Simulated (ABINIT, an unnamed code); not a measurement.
# Excitons of Diamond (Fd-3m, 2 atoms a cell) on ever denser meshes, part 3 of 3

How far does the k mesh set the exciton binding of Diamond (Fd-3m, 2 atoms a cell)?

ABINIT 10.8.3 and the unnamed code; PBE and many-body steps on it, plane waves. Known limits of the many-body steps: not at the basis limit; bindings not settled in the k mesh.

So far. Step 12 (Empty states on the mesh, 14×14×14 mesh, 18 bands): On this mesh the gap is 4.208 eV.

## 14. Screening cutoff above the file's

Level of this step: Bethe-Salpeter equation on PBE with a scissors shift, plane waves, norm-conserving pseudopotentials (ABINIT).

Contents of run.abi:

```
acell 3*1.0 Angstrom
rprim 
  -0.000000000000 1.783370000000 1.783370000000
  1.783370000000 0.000000000000 1.783370000000
  1.783370000000 1.783370000000 0.000000000000
ntypat 1
znucl 6
natom 2
typat 1 1
xred 
  -0.000000000000 0.000000000000 -0.000000000000
  0.250000000000 0.250000000000 0.250000000000
pp_dirpath "pseudos"
pseudos "C.upf"
ecut 37
ngkpt 8 8 8
nshiftk 1
shiftk 0 0 0
kptopt 1
chksymbreak 0
istwfk *1
occopt 1
irdwfk 1
optdriver 99
bs_calctype 1
mbpt_sciss 1.285 eV
bs_loband 3
nband 6
bs_exchange_term 1
bs_coulomb_term 11
bs_coupling 0
bs_algorithm 1
bs_freq_mesh 0 10 0.1 eV
zcut 0.15 eV
ecuteps 26.4
ecutwfn 18.5
inclvkb 2
irdscr 1
indata_prefix "in"
outdata_prefix "out"
tmpdata_prefix "tmp"
```

Started as:

```console
> OMP_NUM_THREADS=1 mpirun -n 8 abinit run.abi > log
```

Numbers of over 12 decimals in the logs are rounded to 6 here.

Log:

```text
.Version 10.8.3 of ABINIT. v10.8.2 released Aug 2026.

 Symmetries : space group Fd -3 m (#227); Bravais cF (face-center cubic)
[... echo of the input left out ...]
== DATASET  1 ==================================================================
-   mpi_nproc: 8, omp_nthreads: 1 (-1 if OMP is not activated)

--- !DatasetInfo
iteration_state: {dtset: 1, }
dimensions: {natom: 2, nkpt: 29, mband: 6, nsppol: 1, nspinor: 1, nspden: 1, mpw: 303, }
cutoff_energies: {ecut:  18.5, pawecutdg:  -1.0, }
electrons: {nelect:   8.00000000E+00, charge:   0.00000000E+00, occopt:   1.00000000E+00, tsmear:   1.00000000E-02, }

 Exciton: Calculation of dielectric properties by solving the Bethe-Salpeter equation
 in frequency domain and reciprocal space on a transitions basis set.
 Based on a program developed by L. Reining, V. Olevano, F. Sottile,
 S. Albrecht, and G. Onida. Incorporated in ABINIT by M. Giantomassi.

.Using double precision arithmetic ; gwpc =  8

[... cell and pseudopotentials left out ...]
--------------------------------------------------------------------------------

 ==== K-mesh for the wavefunctions ====
 Number of points in the irreducible wedge :    29
[... list of points left out ...]
 Together with 48 symmetry operations and time-reversal symmetry
 yields   512 points in the full Brillouin Zone.

 ==== Q-mesh for the screening function ====
 Number of points in the irreducible wedge :    29
[... list of points left out ...]
 Together with 48 symmetry operations and time-reversal symmetry
 yields   512 points in the full Brillouin Zone.

 vcoul_init : cutoff-mode = AUXILIARY_FUNCTION
 q-points for optical limit:   1
     1)      0.000010    0.000020    0.000030
 setmesh: FFT mesh size selected  =    20x   20x   20
[...]
Number of electrons calculated from density =    7.9967; Expected =    8.0000
 average of density, n =  0.104462
 r_s =    1.3172
 omega_plasma =   31.1770 [eV]

. Writing resonant excitonic Hamiltonian on file out_BSR; file size=   0.03 [Gb].
 Direct diagonalization of the resonant excitonic Hamiltonian, Matrix size= 2048
. Using LAPACK sequential version.
 Excitonic eigenvalues in eV up to n=   32
   6.48957   6.49133   6.49186   6.49683   7.40513   7.40539   7.41476   7.41476
   7.41476   7.43445   7.77691   7.78379   7.78449   7.80866   7.80983   7.81477
   7.94417   7.94791   7.97334   7.97690   7.99164   7.99202   7.99375   7.99550
   8.00461   8.00472   8.00562   8.00769   8.00841   8.00845   8.01058   8.01549

 First excitonic eigenvalue=    6.49 [eV]
 Last  excitonic eigenvalue=   21.01 [eV]

 GW  direct gap       6.91  0.00 [eV]
 EXC direct gap       6.49  0.00 [eV]
 EXC binding energy   0.42  0.00 [eV]

 Excitonic eigenvalues up to the GW energy gap [eV]
  1 (  6.49  0.00)
  2 (  6.49  0.00)
  3 (  6.49  0.00)
  4 (  6.50  0.00)

 Macroscopic dielectric function:
 omega [eV] <KS_RPA_nlf>  <GW_RPA_nlf>  <BSE>
   0.0000   4.5989   0.0000   4.2083   0.0000   4.5133   0.0000
   0.1000   4.5993   0.0010   4.2085   0.0007   4.5136   0.0009
   0.2000   4.6003   0.0021   4.2093   0.0014   4.5146   0.0019
[...]
0.8000   4.6212   0.0084   4.2235   0.0057   4.5336   0.0077
   0.9000   4.6271   0.0095   4.2276   0.0065   4.5390   0.0086

 Writing KS-RPA macroscopic dielectric function without local fields to file: out_RPA_NLF_MDF
 Writing GW-RPA macroscopic dielectric function without local fields to file: out_GW_NLF_MDF
 Writing EXC Macroscopic dielectric function to file: out_EXC_MDF

== END DATASET(S) ==============================================================
================================================================================

 -outvars: echo values of variables after computation  --------
           etotal      0.0000000000E+00
            nband           6
             nkpt          29
          spgroup         227
 [... the other variables as echoed above ...]

 Calculation completed.
```

The run ended normally, though the input holds a fault or crude settings.

The fault put into this input: screening cutoff above the file's.

## 15. The runs together

| run | mesh | transitions | broadening (eV) | direct gap (eV) | lowest state (eV) | binding (eV) | mesh cell's term (eV) | tallest peak (eV) | height |
| --- | --- | --- | --- | --- | --- | --- | --- | --- | --- |
| triplet (no exchange term) | 8×8×8 | 2048 | 0.15 | 6.910 | 6.482 | 0.429 | 0.413 | - | - |
| beyond Tamm-Dancoff | 8×8×8 | 2048 | 0.15 | 6.910 | 6.490 | 0.420 | 0.413 | - | - |
| RPA with local fields (no direct term) | 8×8×8 | 2048 | 0.15 | 6.910 | - | - | - | 12.40 | 27.7 |
| model screening | 8×8×8 | 2048 | 0.15 | 6.910 | - | - | 0.389 | 11.80 | 22.1 |
| denser, shifted k mesh (12×12×12) | 12×12×12 | 6912 | 0.15 | 6.928 | - | - | 0.260 | 11.10 | 21.0 |
| denser, shifted k mesh (14×14×14) | 14×14×14 | 10976 | 0.15 | 6.923 | - | - | 0.222 | 11.30 | 22.3 |

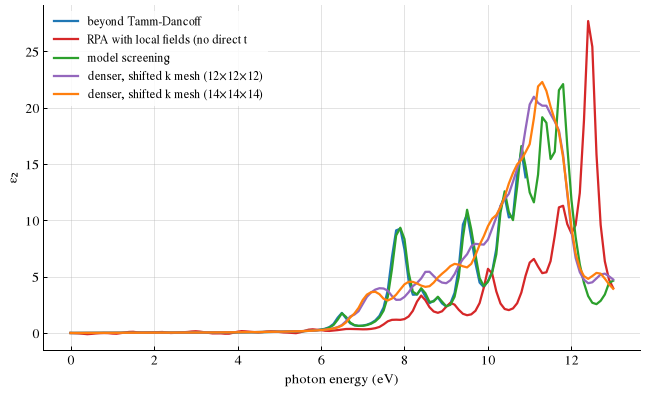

The spectra of the runs.

## 16. Results

```
triplet (no exchange term)             : lowest state 6.482 eV (not settled in the k mesh)
beyond Tamm-Dancoff                    : lowest state 6.490 eV (not settled in the k mesh)
RPA with local fields (no direct term) : tallest peak 12.4 eV
model screening                        : tallest peak 11.8 eV
denser, shifted k mesh (12×12×12)      : tallest peak 11.1 eV
denser, shifted k mesh (14×14×14)      : tallest peak 11.3 eV
```

In words: On the 8×8×8 mesh the lowest exciton lies at 6.482 eV, 0.429 eV below the direct gap; one cell of the mesh carries a screened Coulomb term of 0.41 eV, so this binding is not shown settled. The rigid shift leaves the direct gap −0.50 eV from the G0W0 value, so all exciton energies with it are off by about as much; bindings are little touched. Beyond Tamm-Dancoff, against «triplet (no exchange term)»: the lowest state moves by +0.008 eV (keys changed: bs_exchange_term and bs_coupling). Denser, shifted k mesh (12×12×12), against «model screening (8×8×8)»: the tallest peak goes from 11.80 eV to 11.10 eV (keys changed: ngkpt, shiftk, kptopt and ecuteps). Denser, shifted k mesh (14×14×14), against «denser, shifted k mesh (12×12×12)»: the tallest peak goes from 11.10 eV to 11.30 eV (keys changed: ngkpt). For «beyond Tamm-Dancoff» the program prints the energy to 0.01 eV alone, so further digits and smaller shifts mean nothing. A rigid shift treats all transitions alike. In the G0W0 table the openings from the upper filled bands to the empty bands at the same k run from +1.64 to +1.78 eV (median +1.78), where the shift is +1.28 eV, so peaks stand off by such differences. Lines within a few meV of each other can be one level split by numerical noise, or distinct levels. Screening is static and electronic alone, and only transitions inside the band window count.

[Paths, hosts, dates, memory and timing lines, banners, echoed tables and standing remarks are left out of the program output.]

[Logs are printed without paths, hosts, clocks, repeated set-up lines and the standing remarks that a program may print on its own settings, such as how far it seeks lower states.]

[Runs of the session that timed out or met a known fault of the program may be left out.]

[Hosts, paths, dates, database ids (printed as entryN), source tags and the programs' standing remarks are cut or masked in the printed files.]

[G0W0 gaps are taken among the corrected bands and points alone; a level outside them can change the order at an edge.]

[Where the unnamed code stands beside ABINIT at settings called matched, ABINIT's density can come from a denser mesh and the files from another edition; pairs whose starting gaps differed by over 0.03 eV were left out, so agreement reads better than it is.]
